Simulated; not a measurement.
# Vibrational spectrum of crystalline Tc

Tc (space group P6₃/mmc, No. 194), with a = 2.723 Å and c = 4.360 Å. The phonons were computed with PBEsol by linear response on a 6 × 6 × 4 mesh of wavevectors (a plane-wave cutoff of 500 eV and 18 × 18 × 12 k-points), at the computed lattice constants.

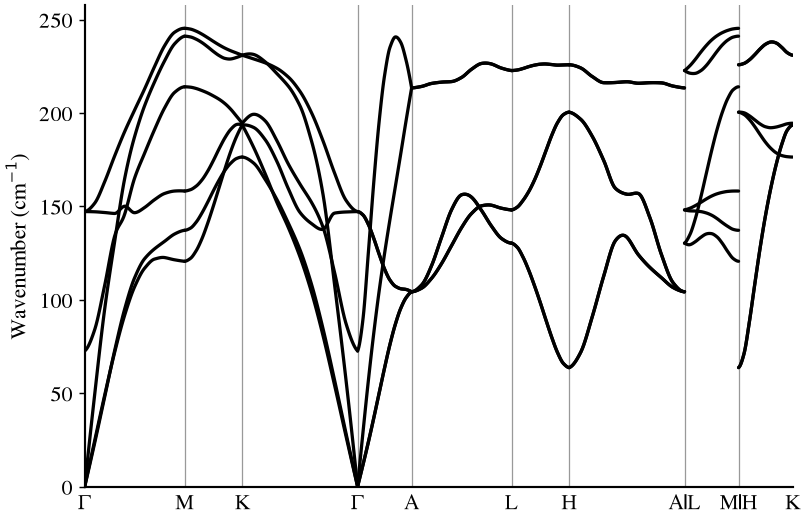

Six branches are drawn, three for each of the two atoms of the primitive cell. The highest frequency on these lines is 245 cm⁻¹, at M. The zero-point energy comes to 31.4 meV per atom.

| point | frequencies (cm⁻¹) |
| --- | --- |
| Γ | 0.0 (3×), 72.6, 147 (2×) |
| M | 121, 137, 158, 214, 241, 245 |
| K | 176, 194 (2×), 194, 231 (2×) |
| A | 104 (4×), 213 (2×) |
| L | 130 (2×), 148 (2×), 223 (2×) |
| H | 63.7 (2×), 200 (2×), 226 (2×) |

Measured cost: 10 min on 4 threads of Intel Xeon 6975P-C (Granite Rapids), shared host (DFPT phonons, PBEsol, Tc, 2 atoms, k-mesh 18×18×12, cutoff 500 eV, q-mesh 6×6×4).
